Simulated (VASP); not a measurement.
```xyz
6
Lattice="3.9858 0.0000 0.0000 0.0000 3.9858 0.0000 0.0000 0.0000 6.6585" Properties=species:S:1:pos:R:3 pbc="T T T"
La    0.0000    0.0000    0.0000
La    1.9929    1.9929    3.3292
C     1.9929    1.9929    0.6459
C     1.9929    1.9929    6.0126
C     0.0000    0.0000    3.9751
C     0.0000    0.0000    2.6834
```

Space group I4/mmm; not relaxed (largest force 0.4 eV/Å); computed pressure about −2 GPa in this cell.

Computed with VASP, VASP Kohn-Sham DFT of a periodic cell, PBE, VASP PAW PBE potentials, recommended.

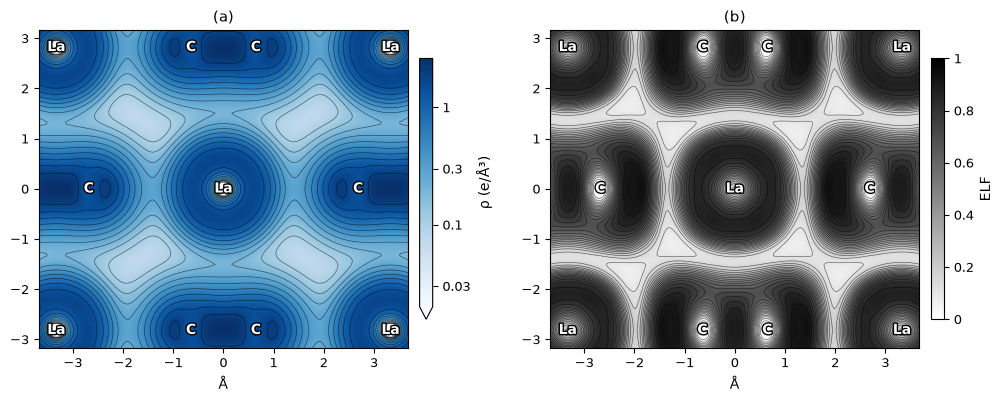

LaC₂. (a) valence electron density; (b) electron localisation function on the (11̄0) plane of the conventional cell.

In a PAW calculation such maps are meaningful between the atoms, not at the nuclei.

### Read the bonding off the picture.

Atoms in the plane: La and C.
C–C (1.29 Å): ρ is about 2.6 e/Å³ halfway; the ELF peaks at about 0.90 between the atoms.
La–C (2.68 Å): ρ is about 0.3 e/Å³ halfway; the ELF peaks at about 0.95 in the valence shell of C, 0.8 Å from its nucleus, and drops to about 0.20 between the two atoms (no localised pair shows between them).
La–C (2.89 Å): ρ is about 0.2 e/Å³ halfway; the ELF peaks at about 0.70 in the valence shell of C, 0.8 Å from its nucleus, and drops to about 0.10 between the two atoms: no shared electron pair shows on this line.
Between the atoms the lowest density in this plane is 0.08 e/Å³.
The features right at La lie inside the PAW spheres, where the map follows smoothed inner orbitals and isn't to be read closely.

Timing: the VASP run behind this (6 atoms in its input) took 5.2 min of wall time on one MPI rank of Intel Xeon Platinum 8488C (Sapphire Rapids). The host was shared, so the time is rough.
